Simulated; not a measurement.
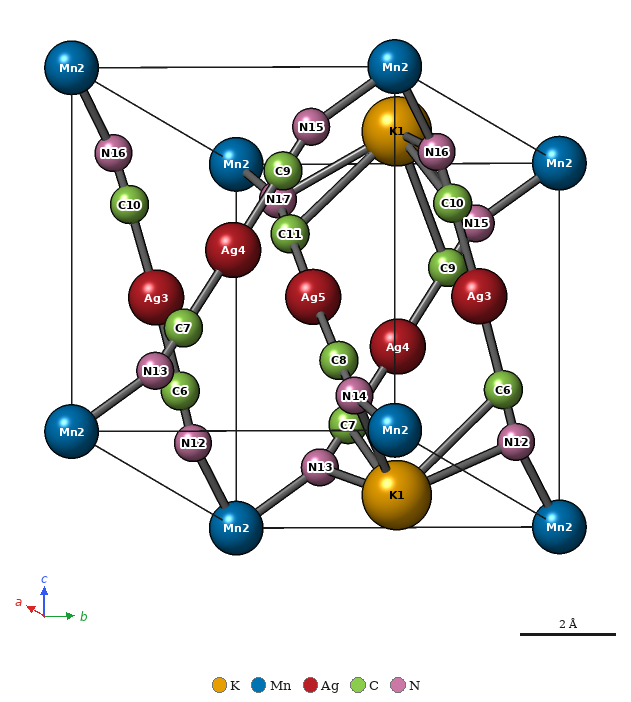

The structure (ball-and-stick view of the cell of the calculation, seen at an oblique angle; atoms are numbered from 1 in the order of the input). An atom can appear more than once, as a periodic image.

# Field-gradient calculation, with input and output: KMnAg3C6N6 (part 1 of 2)

KMnAg3C6N6 (P312, 17 atoms in the cell), computed with DFT, PBE, plane-wave PAW, default files, scalar-relativistic, spin-polarised.

The structure derives from an entry of the Crystallography Open Database. Figures and captions count atoms from 1; the log counts them from 0 in places.

Input:
```yaml
crystal:
  lattice:
    - [6.8431, 0.0, 0.0]
    - [-3.42155, 5.9262984406, 0.0]
    - [0.0, 0.0, 8.2137]
  atoms:
    - { symbol: K, position: [0.3333333333, 0.6666666667, 0.0] }
    - { symbol: Mn, position: [0.0, 0.0, 0.0], spin: 4.0 }
    - { symbol: Ag, position: [0.50462, 0.00924, 0.5] }
    - { symbol: Ag, position: [0.99076, 0.49538, 0.5] }
    - { symbol: Ag, position: [0.50462, 0.49538, 0.5] }
    - { symbol: C, position: [0.3479, 0.004, 0.2846] }
    - { symbol: C, position: [0.996, 0.3439, 0.2846] }
    - { symbol: C, position: [0.6561, 0.6521, 0.2846] }
    - { symbol: C, position: [0.996, 0.6521, 0.7154] }
    - { symbol: C, position: [0.6561, 0.004, 0.7154] }
    - { symbol: C, position: [0.3479, 0.3439, 0.7154] }
    - { symbol: "N", position: [0.2572, 0.997, 0.1654] }
    - { symbol: "N", position: [0.003, 0.2602, 0.1654] }
    - { symbol: "N", position: [0.7398, 0.7428, 0.1654] }
    - { symbol: "N", position: [0.003, 0.7428, 0.8346] }
    - { symbol: "N", position: [0.7398, 0.997, 0.8346] }
    - { symbol: "N", position: [0.2572, 0.2602, 0.8346] }
magnetization:
  spin_polarized: true
kpoints:
  mp_grid: { grid: [5, 5, 4] }
scf:
  occupations: { method: fermi_dirac, width: 0.05 }
hamiltonian:
  xc: pbe
  pseudopotentials: { kind: paw }
output:
  forces: true
  stress: true
  populations: true
  efg:
    quadrupole_moments_barn: { K: 0.0603, Mn: 0.33, "N": 0.02044 }
    contact_densities: true
  write_density: true
  write_potential: true
  elf: true
  volumetric_format: npy
```

Machine: 2 threads of Intel Xeon @ 2.50GHz (Skylake/Cascade Lake), 189 GiB of memory available, shared host.

Launch command:
```bash
dft run input.yaml --threads 2 --pin off --max-ram 5120MiB --backend cpu --events-out ev --progress --plain --runs-dir out
```

Output:
```
Ag: output.efg is read without spin–orbit coupling, which moves field gradients at and beside such atoms by some per cent and up to a factor of two; PAW files take it under magnetization.noncollinear and magnetization.spin_orbit
Engine: dft, x86_64-unknown-linux-gnu
Pseudopotentials: kind: paw
Pseudopotential: K, paw, valence charge 9, recommended cutoff 420 eV (normal), K.paw
Pseudopotential: Mn, paw, valence charge 15, recommended cutoff 420 eV (normal), Mn.paw
Pseudopotential: Ag, paw, valence charge 19, recommended cutoff 420 eV (normal), Ag.paw
Pseudopotential: C, paw, valence charge 4, recommended cutoff 420 eV (normal), C.paw
Pseudopotential: N, paw, valence charge 5, recommended cutoff 420 eV (normal), N.paw
Functional definition: PBE
  parameter kappa = 0.804
  parameter beta = 0.06672455060314922
  exchange = pbe_x(kappa = kappa, mu = beta*pi^2/3)
  correlation = pbe_c(beta = beta)
Crystal: 17 atoms, lattice volume = 333.100 Å³
Basis set: ecut = 420 eV, 6519 PW (Γ), exchange–correlation on 96×96×120 points (8 copies of the dense FFT grid, shifted against one another)
Bands: 87, of which v1, the nominal top of the filled ones, is band 68 counted from 1 (67 counted from 0)
Symmetry: 6 space group operations
Space group: P312 (ITA 149), of the structure as read, at distance tolerance 6.9e-5 Å
Magnetic group: BNS 149.21 (UNI 1251), of the structure as read, at distance tolerance 6.9e-5 Å
k-points: 17 of 100 (time reversal used)
Non-local potential: K, projectors of the file, l = 0: 3, l = 1: 2, l = 2: 2
Non-local potential: Mn, projectors of the file, l = 0: 3, l = 1: 2, l = 2: 3, l = 3: 1
Non-local potential: Ag, projectors of the file, l = 0: 3, l = 1: 2, l = 2: 2, l = 3: 1
Non-local potential: C, projectors of the file, l = 0: 2, l = 1: 2, l = 2: 1
Non-local potential: N, projectors of the file, l = 0: 2, l = 1: 2, l = 2: 1
PAW form: soft (Blöchl's): semilocal exchange-correlation on the pseudo side does not see the compensation charge
PAW one-centre angular grid: K, 110 points (default); XC on 64 Gauss nodes
PAW one-centre angular grid: Mn, 590 points (default); XC on 64 Gauss nodes
PAW one-centre angular grid: Ag, 590 points (default); XC on 64 Gauss nodes
PAW one-centre angular grid: C, 110 points (default); XC on 64 Gauss nodes
PAW one-centre angular grid: N, 110 points (default); XC on 64 Gauss nodes
Initial density: superposition of atomic densities (chi_scale 0.1, normalization cell, long waves kept (reshape's long-wave potential 0.27 eV rms))
Starting moments: Σ|m| = 4 μB on 1 of 17 sites
Initial wavefunctions: pseudopotential atomic-orbital guess
Functional: x = pbe(κ = 0.804, μ = 0.2195149727645171), c = pbe(β = 0.06672455060314922)
SCF iter   1: F=—  HF=-32020.108191 eV  |F-HF|=—  |Δ(HF+E_count)|=         —  Δρ=5.64e-2 (↑5.64e-2 ↓4.06e-2)  dr2=1.81e1  dr2_m=1.79e0  M=5.000 μB ∫|m|=5.000 μB  β_m=0.30  ethr=3.10e-3  ⟨swp⟩=6.0  Hψ=11759  notcnv=0  defer=33
Mixer restart at iter 1: flushing history
preconditioner: auto → Resta (q_TF=auto, 2.347 Å⁻¹)  ε∞=4.4  [insulator: Δε(μ)=1.981 eV  Ē_g=11.123 eV  σ=0.050 eV  W_gap=1.00  n_scr=72 (ndim 8)  ℏωp=20.4 eV  f_vac=0.120  D(μ)=0.00/eV (n_scr^D=0)  ε∞_Penn≈4.4]
spin=Collinear: Resta preconditioning applied to the charge; magnetization (m = ρ↑ − ρ↓) channel mixes plain (no charge-response kernel on spin).
SCF iter   2: F=—  HF=-32016.540496 eV  |F-HF|=—  |Δ(HF+E_count)|=    3.57e0  Δρ=3.45e-2 (↑3.45e-2 ↓2.76e-2)  dr2=7.46e0  dr2_m=6.39e-1  M=5.000 μB ∫|m|=5.001 μB  β_m=0.54  ethr=3.10e-3  ⟨swp⟩=2.5  Hψ=5616  notcnv=0  defer=425
SCF iter   3: F=—  HF=-32014.157254 eV  |F-HF|=—  |Δ(HF+E_count)|=    2.38e0  Δρ=6.50e-3 (↑6.50e-3 ↓6.13e-3)  dr2=5.91e-1  dr2_m=5.80e-3  M=5.000 μB ∫|m|=5.008 μB  β_m=0.56  ethr=3.10e-3  ⟨swp⟩=2.6  Hψ=5037  notcnv=0  defer=425
SCF iter   4: F=—  HF=-32014.067231 eV  |F-HF|=—  |Δ(HF+E_count)|=   9.00e-2  Δρ=2.71e-3 (↑2.71e-3 ↓2.70e-3)  dr2=1.60e-1  dr2_m=4.47e-4  M=5.000 μB ∫|m|=5.011 μB  β_m=0.68  ethr=4.38e-4  ⟨swp⟩=2.9  Hψ=4638  notcnv=0  defer=414
SCF iter   5: F=—  HF=-32014.060996 eV  |F-HF|=—  |Δ(HF+E_count)|=   6.23e-3  Δρ=2.26e-3 (↑2.26e-3 ↓1.06e-3)  dr2=4.89e-2  dr2_m=1.83e-3  M=5.000 μB ∫|m|=5.019 μB  β_m=0.64  ethr=1.19e-4  ⟨swp⟩=2.0  Hψ=4759  notcnv=0  defer=414
SCF iter   6: F=—  HF=-32014.059705 eV  |F-HF|=—  |Δ(HF+E_count)|=   1.29e-3  Δρ=5.35e-4 (↑5.35e-4 ↓5.12e-4)  dr2=6.49e-3  dr2_m=7.57e-5  M=5.000 μB ∫|m|=5.020 μB  β_m=0.80  ethr=3.62e-5  ⟨swp⟩=2.0  Hψ=5298  notcnv=0  defer=414
SCF iter   7: F=—  HF=-32014.063805 eV  |F-HF|=—  |Δ(HF+E_count)|=   4.10e-3  Δρ=1.69e-4 (↑1.69e-4 ↓1.65e-4)  dr2=6.02e-4  dr2_m=1.47e-6  M=5.000 μB ∫|m|=5.022 μB  β_m=0.90  ethr=4.81e-6  ⟨swp⟩=2.0  Hψ=4325  notcnv=0  defer=414
SCF iter   8: F=—  HF=-32014.064536 eV  |F-HF|=—  |Δ(HF+E_count)|=   7.31e-4  Δρ=3.96e-5 (↑3.91e-5 ↓3.96e-5)  dr2=5.03e-5  dr2_m=7.39e-8  M=5.000 μB ∫|m|=5.022 μB  β_m=0.95  ethr=4.46e-7  ⟨swp⟩=2.0  Hψ=4391  notcnv=0  defer=414
SCF iter   9: F=—  HF=-32014.064585 eV  |F-HF|=—  |Δ(HF+E_count)|=   4.89e-5  Δρ=1.96e-5 (↑1.96e-5 ↓1.96e-5)  dr2=6.20e-6  dr2_m=5.50e-9  M=5.000 μB ∫|m|=5.022 μB  β_m=0.98  ethr=3.72e-8  ⟨swp⟩=2.0  Hψ=4307  notcnv=0  defer=414
SCF iter  10: F=—  HF=-32014.064589 eV  |F-HF|=—  |Δ(HF+E_count)|=   4.15e-6  Δρ=1.89e-5 (↑1.89e-5 ↓1.89e-5)  dr2=4.47e-6  dr2_m=2.26e-9  M=5.000 μB ∫|m|=5.022 μB  β_m=0.81  ethr=4.59e-9  ⟨swp⟩=2.0  Hψ=5221  notcnv=0  defer=414
SCF iter  11: F=—  HF=-32014.064588 eV  |F-HF|=—  |Δ(HF+E_count)|=   5.93e-7  Δρ=2.59e-6 (↑2.59e-6 ↓2.58e-6)  dr2=1.11e-7  dr2_m=3.47e-10  M=5.000 μB ∫|m|=5.022 μB  β_m=0.87  ethr=3.31e-9  ⟨swp⟩=2.0  Hψ=5083  notcnv=0  defer=414
SCF iter  12: F=-32014.064589 eV  HF=-32014.064589 eV  |F-HF|=1.55e-8  |Δ(HF+E_count)|=   1.46e-7  Δρ=8.04e-7 (↑8.04e-7 ↓7.69e-7)  dr2=1.11e-8  dr2_m=1.66e-11  M=5.000 μB ∫|m|=5.022 μB  ethr=7.41e-11  ⟨swp⟩=14.1  Hψ=22370  notcnv=0
SCF 1 converged in 12 iterations: F = -32014.064589 eV  dr2 = 1.11e-8
  greatest PAW one-centre occupation: 1.003 electrons in one spin orbital (limit 2), on the Mn atom at site 1 (counted from 0), in its partial waves of l = 1
```

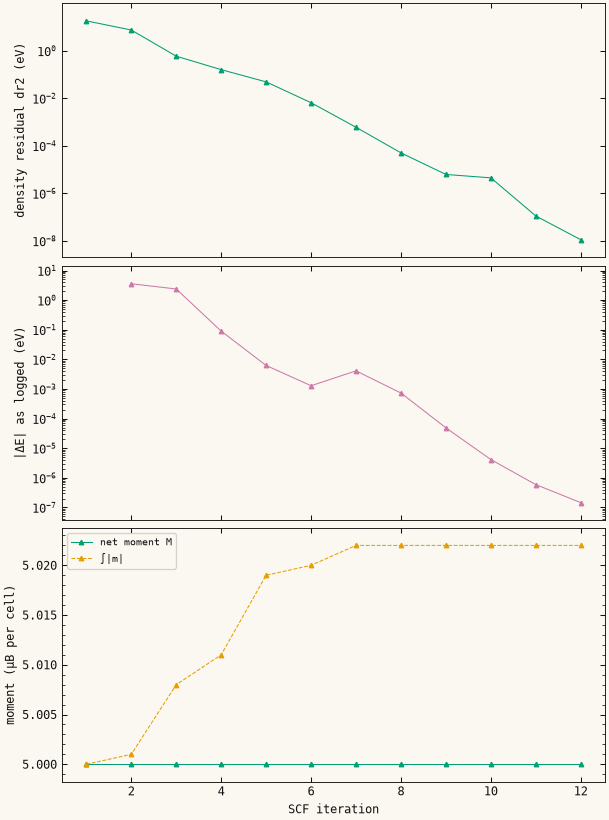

Convergence of the self-consistent field: density residual dr2, size of the energy change and magnetic moment against the SCF iteration. The residual falls at every step. The net moment stays at 5.0 μB per cell.

```
SCF converged after 12 iterations
Magnetization: 5.0000 μB (70.0000 up, 65.0000 down)
Absolute magnetization: 5.0229 μB (∫|ρ↑−ρ↓|, with the PAW one-centre terms)
Spin contamination: 0.0051 ħ² per cell (⟨S²⟩ above its minimum at these occupations)
Per-site moments (μB) at R_I (Å): [(0.00033356654039222563, 1.1958694210084366), (4.172279600858921, 0.9205278001457805), (0.004500831936686955, 0.8497058089051872), (0.004500831936687362, 0.8497058089051872), (0.004500831936687237, 0.849705808905187), (0.009597443625659858, 0.4732757052065028), (0.00959744362565988, 0.47327570520650286), (0.009597443625659882, 0.473275705206503), (0.009597443625659856, 0.4732757052065028), (0.009597443625659837, 0.47327570520650286), (0.009597443625659837, 0.4732757052065027), (0.00729623053817615, 0.4732757052065028), (0.007296230538176189, 0.47327570520650286), (0.0072962305381762006, 0.473275705206503), (0.007296230538176243, 0.4732757052065028), (0.007296230538176185, 0.47327570520650286), (0.007296230538176184, 0.4732757052065027)]
Free energy (F): -32014.064589 eV
Harris-Foulkes:  -32014.064589 eV  (|F-HF|=1.55e-8)
Internal energy: -32014.064589 eV  (E = F + TS)
E sigma→0 (E₀):  -32014.064589 eV
Entropy (-TS):   -0.000000 eV (-0.000 meV/atom)
Fermi energy:    4.219300 eV
--- Per-component energies (eV) ---
  E_band       = -2208.121797
  E_kinetic    = 3419.453299
  E_local      = -18863.647484  (includes V_loc(G=0)·N_el)
  E_nonlocal   = 962.572262
  E_hartree    = 7899.190469
  E_xc         = -1428.726219
  E_vxc        = -1796.676606  (∫ρ·V_xc dr)
  E_paw        = -15155.163904  (= ΣΔE_a)
  E_vpaw       = -1728.203581  (= ΣTr[D̂ρ^β])
  E_aug_tail   = 0.001555  (compensation charges beyond the density's cutoff)
  E_ewald      = -8847.744567
  E_smearing   = -0.000000  (= −TS)
  E_closure    = -0.000000  (closes the sum)
  Σ components = -32014.064589   (vs F -32014.064589, Δ=0.00e0)
--- Forces (eV/Å), atoms counted from 1 ---
  atom   1  K      0.00000000    -0.00000000    -0.00000000
  atom   2  Mn     0.00000000    -0.00000000    -0.00000000
  atom   3  Ag     0.00000000     0.01422522     0.00000000
  atom   4  Ag    -0.01231940    -0.00711261     0.00000000
  atom   5  Ag     0.01231940    -0.00711261     0.00000000
  atom   6  C      1.39009661     0.10601393     2.28444062
  atom   7  C     -0.78685906     1.15085201     2.28444062
  atom   8  C     -0.60323755    -1.25686594     2.28444062
  atom   9  C      0.60323755    -1.25686594    -2.28444062
  atom  10  C     -1.39009661     0.10601393    -2.28444062
  atom  11  C      0.78685906     1.15085201    -2.28444062
  atom  12  N     -1.39093002    -0.09372408    -2.19082198
  atom  13  N      0.77663245    -1.15771869    -2.19082198
  atom  14  N      0.61429757     1.25144277    -2.19082198
  atom  15  N     -0.61429757     1.25144277     2.19082198
  atom  16  N      1.39093002    -0.09372408     2.19082198
  atom  17  N     -0.77663245    -1.15771869     2.19082198
  max |Σ_I F_I| component: 4.44e-16 eV/Å
--- Stress (GPa, compression-positive) ---
        1.396545      -0.000000       0.000000
       -0.000000       1.396545       0.000000
        0.000000       0.000000       5.432444
  P = ⅓ Tr σ = 2.7418 GPa (27.418 kbar)
```

Time and hardware: the run behind this (17 atoms in its input) took 2.4 min on 2 threads of Intel Xeon at 2.5 GHz (Skylake/Cascade Lake). The machine was shared, so the time is rough. The program was a development build.
